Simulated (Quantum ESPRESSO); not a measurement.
# Monolayer T-MgI2, strain +1 %: surface electronic structure, part 3 of 3

Aim: the bands that angle-resolved photoemission would see on monolayer T-MgI2, strain +1 %, and the vacuum level. Spin–orbit coupling is left out of the bands unless a step names it.

Quantum ESPRESSO 7.5; DFT, PBEsol, plane waves, ultrasoft GBRV pseudopotentials, scalar-relativistic.

So far, gap on the k-mesh (eV): step 2 (relaxation) 3.67.

### 5. Bands by layer

The bands are solved at chosen points on the fixed potential, and their plane-wave coefficients give each state's share by layer.

bands.in

```
&control
  calculation = 'bands'
  prefix = 'pes'
  outdir = './tmp'
  pseudo_dir = './pp'
  verbosity = 'high'
/
&system
  ibrav = 0
  nat = 3
  ntyp = 2
  ecutwfc = 40.0
  ecutrho = 200.0
  occupations = 'smearing'
  nbnd = 20
  smearing = 'fd'
  degauss = 0.00147
/
&electrons
  conv_thr = 1.8e-08
  mixing_beta = 0.3
  electron_maxstep = 120
  mixing_mode = 'local-TF'
  diago_full_acc = .true.
/
ATOMIC_SPECIES
I 126.9045 i_pbesol_v1.uspp.F.UPF
Mg 24.3050 mg_pbesol_v1.4.uspp.F.UPF
CELL_PARAMETERS angstrom
 4.181400080 0.000000000 0.000000000
 -2.090700040 3.621197000 0.000000000
 0.000000000 0.000000000 18.439999430
ATOMIC_POSITIONS crystal
I 0.333333330 0.666666670 0.588912360
Mg 0.000000000 0.000000000 0.500000000
I 0.666666670 0.333333330 0.411087640
K_POINTS crystal
48
 0.33333333 0.33333333 0.00000000 1
 0.31666667 0.31666667 0.00000000 1
 0.30000000 0.30000000 0.00000000 1
 0.28333333 0.28333333 0.00000000 1
 0.26666667 0.26666667 0.00000000 1
 0.25000000 0.25000000 0.00000000 1
 ! [... 40 more points ...]
 0.36666667 0.26666667 0.00000000 1
 0.35000000 0.30000000 0.00000000 1
```

Started as:

```bash
$ OMP_NUM_THREADS=1 mpirun -n 8 pw.x -nk 8 -in bands.in > bands.out
```

What it wrote:

```text
[banner, memory and clock lines left out]
Program PWSCF v.7.5 starts

          URL

     Atomic positions and unit cell read from directory:
     ./tmp/pes.save/

     Message from routine setup:
     using ibrav=0 with symmetry is DISCOURAGED, use correct ibrav instead

     G-vector sticks info

     bravais-lattice index     =            0
     lattice parameter (alat)  =       7.9017  a.u.
     unit-cell volume          =    1884.2190 (a.u.)^3
     number of atoms/cell      =            3
     number of atomic types    =            2
     number of electrons       =        24.00
     number of Kohn-Sham states=           20
     kinetic-energy cutoff     =      40.0000  Ry
     charge density cutoff     =     200.0000  Ry
     Exchange-correlation= SLA  PW   PSX  PSC
                           (   1   4  10   8   0   0   0)

     celldm(1)=   7.901701  celldm(2)=   0.000000  celldm(3)=   0.000000
     celldm(4)=   0.000000  celldm(5)=   0.000000  celldm(6)=   0.000000

     crystal axes: (cart. coord. in units of alat)
               a(1) = (   1.000000   0.000000   0.000000 )
               a(2) = (  -0.500000   0.866025   0.000000 )
               a(3) = (   0.000000   0.000000   4.410006 )

     reciprocal axes: (cart. coord. in units 2 pi/alat)
               b(1) = (  1.000000  0.577351 -0.000000 )
               b(2) = (  0.000000  1.154701  0.000000 )
               b(3) = (  0.000000 -0.000000  0.226757 )

     PseudoPot. # 1 for I  read from file:
     ./pp/i_pbesol_v1.uspp.F.UPF
     Pseudo is Ultrasoft + core correction, Zval =  7.0
     Generated by new atomic code, or converted to UPF format
     Using radial grid of  893 points,  6 beta functions with:
                l(1) =   0
                l(2) =   0
                l(3) =   1
                l(4) =   1
                l(5) =   2
                l(6) =   2
     Q(r) pseudized with  8 coefficients,  rinner =    1.500   1.500   1.500
                                                       1.500   1.500

     PseudoPot. # 2 for Mg read from file:
     ./pp/mg_pbesol_v1.4.uspp.F.UPF
     Pseudo is Ultrasoft, Zval = 10.0
     Generated by new atomic code, or converted to UPF format
     Using radial grid of  821 points,  7 beta functions with:
                l(1) =   0
                l(2) =   0
                l(3) =   0
                l(4) =   1
                l(5) =   1
                l(6) =   2
                l(7) =   2
     Q(r) pseudized with  8 coefficients,  rinner =    1.200   1.200   1.200
                                                       1.200   1.200

     atomic species   valence    mass     pseudopotential
     I                 7.00   126.90450     I ( 1.00)
     Mg               10.00    24.30500     Mg( 1.00)

     12 Sym. Ops., with inversion, found

                                    s                        frac. trans.

      isym =  1     identity

 cryst.   s( 1) = (     1          0          0      )
                  (     0          1          0      )
                  (     0          0          1      )

 cart.    s( 1) = (  1.0000000  0.0000000  0.0000000 )
                  (  0.0000000  1.0000000  0.0000000 )
                  (  0.0000000  0.0000000  1.0000000 )

      isym =  2     180 deg rotation - cart. axis [1,0,0]

 cryst.   s( 2) = (     1          0          0      )
                  (    -1         -1          0      )
                  (     0          0         -1      )

 cart.    s( 2) = (  1.0000000  0.0000000  0.0000000 )
                  (  0.0000000 -1.0000000  0.0000000 )
                  (  0.0000000  0.0000000 -1.0000000 )

      isym =  3     120 deg rotation - cryst. axis [0,0,1]

 cryst.   s( 3) = (     0          1          0      )
                  (    -1         -1          0      )
                  (     0          0          1      )

 cart.    s( 3) = ( -0.5000000 -0.8660258  0.0000000 )
                  (  0.8660250 -0.5000000  0.0000000 )
                  (  0.0000000  0.0000000  1.0000000 )

      isym =  4     120 deg rotation - cryst. axis [0,0,-1]

 cryst.   s( 4) = (    -1         -1          0      )
                  (     1          0          0      )
                  (     0          0          1      )

 cart.    s( 4) = ( -0.5000000  0.8660258  0.0000000 )
                  ( -0.8660250 -0.5000000  0.0000000 )
                  (  0.0000000  0.0000000  1.0000000 )

      isym =  5     180 deg rotation - cryst. axis [0,1,0]

 cryst.   s( 5) = (    -1         -1          0      )
[...]
cart.    s( 5) = ( -0.5000000 -0.8660258  0.0000000 )
[...]
isym =  6     180 deg rotation - cryst. axis [1,1,0]

 cryst.   s( 6) = (     0          1          0      )
[...]
cart.    s( 6) = ( -0.5000000  0.8660258  0.0000000 )
[...]
isym =  7     inversion

 cryst.   s( 7) = (    -1          0          0      )
[...]
cart.    s( 7) = ( -1.0000000  0.0000000  0.0000000 )
[...]
isym =  8     inv. 180 deg rotation - cart. axis [1,0,0]

 cryst.   s( 8) = (    -1          0          0      )
[...]
cart.    s( 8) = ( -1.0000000  0.0000000  0.0000000 )
[...]
isym =  9     inv. 120 deg rotation - cryst. axis [0,0,1]

 cryst.   s( 9) = (     0         -1          0      )
[...]
cart.    s( 9) = (  0.5000000  0.8660258  0.0000000 )
[...]
isym = 10     inv. 120 deg rotation - cryst. axis [0,0,-1]

 cryst.   s(10) = (     1          1          0      )
[...]
cart.    s(10) = (  0.5000000 -0.8660258  0.0000000 )
[...]
isym = 11     inv. 180 deg rotation - cryst. axis [0,1,0]

 cryst.   s(11) = (     1          1          0      )
                  (     0         -1          0      )
                  (     0          0          1      )

 cart.    s(11) = (  0.5000000  0.8660258  0.0000000 )
                  (  0.8660250 -0.5000000  0.0000000 )
                  (  0.0000000  0.0000000  1.0000000 )

      isym = 12     inv. 180 deg rotation - cryst. axis [1,1,0]

 cryst.   s(12) = (     0         -1          0      )
                  (    -1          0          0      )
                  (     0          0          1      )

 cart.    s(12) = (  0.5000000 -0.8660258  0.0000000 )
                  ( -0.8660250 -0.5000000  0.0000000 )
                  (  0.0000000  0.0000000  1.0000000 )

   Cartesian axes

     site n.     atom                  positions (alat units)
         1        I      tau(   1) = (  -0.0000000   0.5773500   2.5971070  )
[...]
k(    4) = (   0.2833333   0.4907480   0.0000000), wk =   0.0416667
        k(    5) = (   0.2666667   0.4618804   0.0000000), wk =   0.0416667
        k(    6) = (   0.2500000   0.4330129   0.0000000), wk =   0.0416667
        k(    7) = (   0.2333333   0.4041454   0.0000000), wk =   0.0416667
        k(    8) = (   0.2166667   0.3752779   0.0000000), wk =   0.0416667
        k(    9) = (   0.2000000   0.3464103   0.0000000), wk =   0.0416667
        k(   10) = (   0.1833333   0.3175428   0.0000000), wk =   0.0416667
        k(   11) = (   0.1666667   0.2886753   0.0000000), wk =   0.0416667
        k(   12) = (   0.1500000   0.2598077   0.0000000), wk =   0.0416667
        k(   13) = (   0.1333333   0.2309402   0.0000000), wk =   0.0416667
        k(   14) = (   0.1166667   0.2020727   0.0000000), wk =   0.0416667
        k(   15) = (   0.1000000   0.1732052   0.0000000), wk =   0.0416667
        k(   16) = (   0.0833333   0.1443376   0.0000000), wk =   0.0416667
[...]
cryst. coord.
[...]
k(   41) = (   0.4666667   0.0666667   0.0000000), wk =   0.0416667
        k(   42) = (   0.4500000   0.1000000   0.0000000), wk =   0.0416667
        k(   43) = (   0.4333333   0.1333333   0.0000000), wk =   0.0416667
        k(   44) = (   0.4166667   0.1666667   0.0000000), wk =   0.0416667
        k(   45) = (   0.4000000   0.2000000   0.0000000), wk =   0.0416667
        k(   46) = (   0.3833333   0.2333333   0.0000000), wk =   0.0416667
        k(   47) = (   0.3666667   0.2666667   0.0000000), wk =   0.0416667
        k(   48) = (   0.3500000   0.3000000   0.0000000), wk =   0.0416667

     Dense  grid:    89947 G-vectors     FFT dimensions: (  36,  36, 160)

     Smooth grid:    64389 G-vectors     FFT dimensions: (  32,  32, 144)

     Dynamical RAM for                 wfc:       2.46 MB

     Dynamical RAM for     wfc (w. buffer):       2.46 MB

     Dynamical RAM for           str. fact:       2.74 MB

     Dynamical RAM for           local pot:       0.00 MB

     Dynamical RAM for          nlocal pot:       6.76 MB

     Dynamical RAM for                qrad:       3.03 MB

     Dynamical RAM for          rho,v,vnew:       8.86 MB

     Dynamical RAM for           G-vectors:       5.64 MB

     Dynamical RAM for          h,s,v(r/c):       0.07 MB

     Dynamical RAM for          <psi|beta>:       0.02 MB

     Dynamical RAM for                 psi:       4.91 MB

     Dynamical RAM for                hpsi:       4.91 MB

     Dynamical RAM for                spsi:       4.91 MB

     Dynamical RAM for      wfcinit/wfcrot:       4.92 MB

     Dynamical RAM for           addusdens:      36.71 MB

     Check: negative core charge=   -0.000002

     The potential is recalculated from file :
     ./tmp/pes.save/charge-density

     negative rho (up, down):  8.006E-05 0.000E+00
     Starting wfcs are   13 randomized atomic wfcs +    7 random wfcs

     Band Structure Calculation
     Davidson diagonalization with overlap

     Computing kpt #:     1  of     6 on this pool

     Computing kpt #:     2  of     6 on this pool

     Computing kpt #:     3  of     6 on this pool

     Computing kpt #:     4  of     6 on this pool

     Computing kpt #:     5  of     6 on this pool

     Computing kpt #:     6  of     6 on this pool

     ethr =  7.50E-11,  avg # of iterations = 54.9

     End of band structure calculation

          k = 0.3333 0.5774 0.0000 (  8094 PWs)   bands (ev):

   -77.7291 -44.6832 -44.6824 -44.6824 -14.0781 -14.0781  -6.1372  -5.4394
    -5.4394  -4.8737  -3.6844  -3.6844   1.5535   3.5876   3.5876   4.8772
     5.2137   5.3247   5.3247   5.5699

          k = 0.3167 0.5485 0.0000 (  8100 PWs)   bands (ev):

   -77.7291 -44.6832 -44.6824 -44.6823 -14.0976 -14.0630  -6.1466  -5.4573
    -5.4123  -4.8420  -3.7353  -3.6353   1.5530   3.5099   3.6625   4.7786
     5.1221   5.2672   5.3975   5.5856

          k = 0.3000 0.5196 0.0000 (  8086 PWs)   bands (ev):

   -77.7291 -44.6832 -44.6824 -44.6823 -14.1235 -14.0514  -6.1639  -5.4935
    -5.3446  -4.7605  -3.7912  -3.5848   1.5559   3.4158   3.7495   4.6217
     4.9423   5.2135   5.3277   5.5895

          k = 0.2833 0.4907 0.0000 (  8086 PWs)   bands (ev):

   -77.7291 -44.6832 -44.6825 -44.6822 -14.1558 -14.0440  -6.1744  -5.5260
    -5.2533  -4.6492  -3.8482  -3.5354   1.5666   3.3193   3.8334   4.4760
     4.7566   5.0927   5.1578   5.6009

          k = 0.2667 0.4619 0.0000 (  8064 PWs)   bands (ev):

   -77.7291 -44.6832 -44.6825 -44.6822 -14.1946 -14.0415  -6.1693  -5.5414
    -5.1517  -4.5207  -3.9010  -3.4893   1.5863   3.2306   3.8932   4.3556
     4.5816   4.9212   4.9730   5.5735

          k = 0.2500 0.4330 0.0000 (  8070 PWs)   bands (ev):

   -77.7291 -44.6832 -44.6825 -44.6821 -14.2393 -14.0440  -6.1450  -5.5329
    -5.0500  -4.3824  -3.9424  -3.4480   1.6141   3.1564   3.9061   4.2576
     4.4219   4.7318   4.8203   5.4500

          k = 0.2333 0.4041 0.0000 (  8066 PWs)   bands (ev):

   -77.7291 -44.6832 -44.6824 -44.6821 -14.2893 -14.0517  -6.1021  -5.4973
    -4.9562  -4.2389  -3.9642  -3.4130   1.6484   3.1002   3.8528   4.1833
     4.2744   4.5485   4.7031   5.2674

          k = 0.2167 0.3753 0.0000 (  8056 PWs)   bands (ev):

   -77.7291 -44.6832 -44.6824 -44.6820 -14.3435 -14.0643  -6.0442  -5.4333
    -4.8752  -4.0937  -3.9589  -3.3848   1.6873   3.0633   3.7259   4.1268
     4.1581   4.3943   4.5798   5.0730

          k = 0.2000 0.3464 0.0000 (  8048 PWs)   bands (ev):

[...]
4.1817   4.2886   4.4335   4.8887

          k = 0.1833 0.3175 0.0000 (  8048 PWs)   bands (ev):

[...]
4.1790   4.2296   4.3412   4.7256

          k = 0.1667 0.2887 0.0000 (  8032 PWs)   bands (ev):

[...]
4.0374   4.2019   4.4215   4.5922

          k = 0.1500 0.2598 0.0000 (  8046 PWs)   bands (ev):

[...]
3.8722   4.1891   4.4940   4.5552

          k = 0.1333 0.2309 0.0000 (  8060 PWs)   bands (ev):

[...]
3.7147   4.1819   4.4233   4.6674

          k = 0.1167 0.2021 0.0000 (  8042 PWs)   bands (ev):

[...]
3.5731   4.1862   4.3506   4.5913

          k = 0.1000 0.1732 0.0000 (  8022 PWs)   bands (ev):

[...]
3.4548   4.1776   4.2869   4.4552

          k = 0.0833 0.1443 0.0000 (  8014 PWs)   bands (ev):

[...]
3.3718   4.0593   4.3206   4.3466

[...]
k = 0.4667 0.3464 0.0000 (  8074 PWs)   bands (ev):

[...]
4.2996   5.4812   5.5145   5.9275

          k = 0.4500 0.3753 0.0000 (  8076 PWs)   bands (ev):

[...]
4.1232   5.5341   5.5552   6.0376

          k = 0.4333 0.4041 0.0000 (  8064 PWs)   bands (ev):

[...]
3.9473   5.5861   5.6095   6.1067

          k = 0.4167 0.4330 0.0000 (  8070 PWs)   bands (ev):

[...]
4.0417   5.6301   5.6723   5.9891

          k = 0.4000 0.4619 0.0000 (  8078 PWs)   bands (ev):

   -77.7291 -44.6832 -44.6825 -44.6821 -14.1545 -14.0497  -6.2977  -5.6379
    -5.0351  -4.5219  -3.7846  -3.5681   1.3942   3.4799   3.4906   3.7404
     4.2576   5.6471   5.7315   5.8191

          k = 0.3833 0.4907 0.0000 (  8076 PWs)   bands (ev):

   -77.7291 -44.6832 -44.6825 -44.6822 -14.1350 -14.0511  -6.2399  -5.5722
    -5.1957  -4.6393  -3.7861  -3.5826   1.4818   3.5323   3.5910   3.9719
     4.5477   5.6056   5.6360   5.7651

          k = 0.3667 0.5196 0.0000 (  8088 PWs)   bands (ev):

   -77.7291 -44.6832 -44.6824 -44.6822 -14.1151 -14.0556  -6.1872  -5.5081
    -5.3259  -4.7540  -3.7648  -3.6070   1.5301   3.5188   3.6383   4.3425
     4.8593   5.4847   5.4922   5.7296

          k = 0.3500 0.5485 0.0000 (  8090 PWs)   bands (ev):

   -77.7291 -44.6832 -44.6824 -44.6823 -14.0958 -14.0643  -6.1500  -5.4581
    -5.4110  -4.8407  -3.7289  -3.6412   1.5497   3.5369   3.6343   4.7046
     5.1164   5.3526   5.3869   5.6308

     XML data file, pseudopotentials, collected wavefunctions

                                        0.00s GPU  (     345 calls)
```

It took 15 s on 8 MPI ranks of Arm Neoverse V1, shared host; 2 min of CPU time.

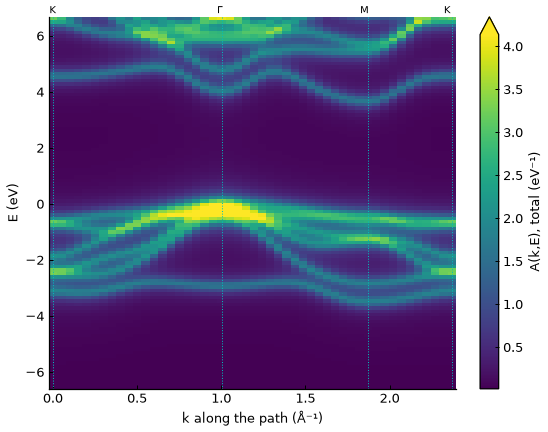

A(k,E), total over k along the path and E. Zero: valence-band maximum.

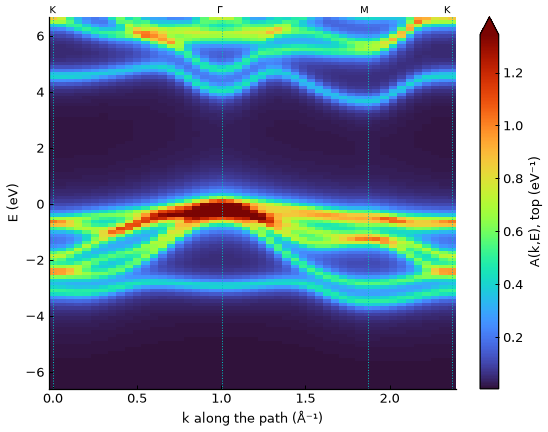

A(k,E), top over k along the path and E. Zero: valence-band maximum.

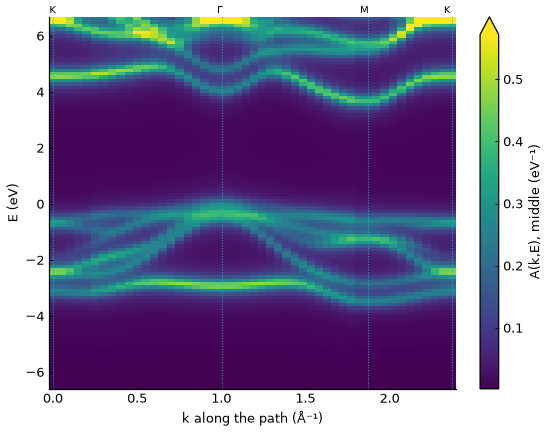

A(k,E), middle over k along the path and E. Zero: valence-band maximum.

Peaks of A(k,E) at the labelled points: for each region the eleven nearest the zero at most, each over 6 % of that point's highest, and the highest may be left out; weight and spread sum the levels within three half widths or 0.3 eV, so near peaks share levels. Peaks of the spectral function, the first 40 of 53 rows:

```tsv
point	weight on	E (eV)	A (1/eV)	weight near the peak	rms spread of levels (eV)
K	total	-3.12	1.898	1	0
K	total	-2.42	3.522	3	0.267
K	total	-1.88	2.081	3	0.267
K	total	-0.68	3.279	2	0
K	total	4.56	1.631	1	0
K	total	6.6	3.204	2	0
K	top	-3.12	0.521	0.269	0
K	top	-2.42	1.039	0.952	0.276
K	top	-1.88	0.73	0.952	0.276
K	top	-0.68	1.048	0.639	0
K	top	4.56	0.411	0.251	0
K	top	6.6	0.865	0.54	0
K	middle	-3.12	0.266	0.142	0
K	middle	-2.42	0.493	0.314	0.139
K	middle	-0.68	0.336	0.205	0
K	middle	4.56	0.493	0.304	0
K	middle	6.6	0.835	0.521	0
Γ	total	-2.92	1.641	1	0
Γ	total	-0.3	4.848	5	0.205
Γ	total	-0.04	4.466	5	0.205
Γ	total	4.04	1.774	1	0
Γ	total	4.8	1.851	1	0
Γ	total	6.06	2.795	2	0.12
Γ	top	-2.92	0.421	0.255	0
Γ	top	-0.3	1.565	1.624	0.203
Γ	top	-0.04	1.498	1.624	0.203
Γ	top	4.04	0.457	0.258	0
Γ	top	4.8	0.484	0.266	0
Γ	top	6.08	0.72	0.819	0.33
Γ	middle	-2.92	0.479	0.298	0
Γ	middle	-0.32	0.399	0.391	0.205
Γ	middle	4.04	0.261	0.15	0
Γ	middle	4.8	0.231	0.125	0
M	total	-3.48	1.774	1	0
M	total	-2.84	1.808	1	0
M	total	-1.24	3.318	2	0.044
M	total	-0.56	2.805	2	0.101
M	total	3.66	1.647	1	0
M	total	5.52	2.275	2	0.136
M	total	5.68	2.285	2	0.136
```

States with weight above 0.08 nearest the zero at K of the zone, within the window kept, -3.5 to 6.6 eV (levels that the program groups as degenerate share a row):

```tsv
E (eV)	weight, total	weight, top	weight, middle
-3.12	1.00	0.27	0.14
-2.43	2.00	0.58	0.29
-1.86	1.00	0.37	0.02
-0.67	2.00	0.64	0.20
4.57	1.00	0.25	0.30
6.60	2.00	0.54	0.52
```

States with weight above 0.08 nearest the zero at Γ of the zone, within the window kept, -3.5 to 6.6 eV (levels that the program groups as degenerate share a row):

```tsv
E (eV)	weight, total	weight, top	weight, middle
-2.92	1.00	0.26	0.30
-0.54	1.00	0.29	0.12
-0.30	2.00	0.65	0.16
0.00	2.00	0.69	0.11
4.04	1.00	0.26	0.15
4.80	1.00	0.27	0.12
5.86	1.00	0.16	0.02
6.10	1.00	0.32	0.03
```

States with weight above 0.08 nearest the zero at M of the zone, within the window kept, -3.5 to 6.6 eV (levels that the program groups as degenerate share a row):

```tsv
E (eV)	weight, total	weight, top	weight, middle
-3.48	1.00	0.28	0.14
-2.83	1.00	0.31	0.11
-1.28	1.00	0.30	0.14
-1.20	1.00	0.31	0.10
-0.62	1.00	0.29	0.13
-0.42	1.00	0.37	0.02
3.66	1.00	0.23	0.24
5.47	1.00	0.30	0.10
5.74	1.00	0.28	0.20
```

### 6. Summary of results

```
ionisation potential          : 6.50 eV
electron affinity (Kohn–Sham) : 2.84 eV
```

The valence top of monolayer T-MgI2, strain +1 % lies 6.50 eV below the vacuum and the lowest empty level 2.84 eV. The gap on the path is indirect, from Γ to M. The strain counts from the parent's lattice, not from this functional's own. Spin–orbit coupling is left out, which matters for the heavy atoms here. The affinity uses the Kohn–Sham gap, which is too small, so the true affinity is lower and the true ionisation potential usually higher.

[Logs are printed without paths, hosts, clocks, repeated set-up lines and the standing remarks that a program may print on its own settings, such as how far it seeks lower states.]

[Hosts, paths, dates, database ids (printed as entryN), source tags and the programs' standing remarks are cut or masked in the printed files.]

[Maps of the electrostatic potential energy from the unnamed code leave out the sawtooth potential of an applied field or a dipole correction, so their vacuum need not be flat; work functions include it.]
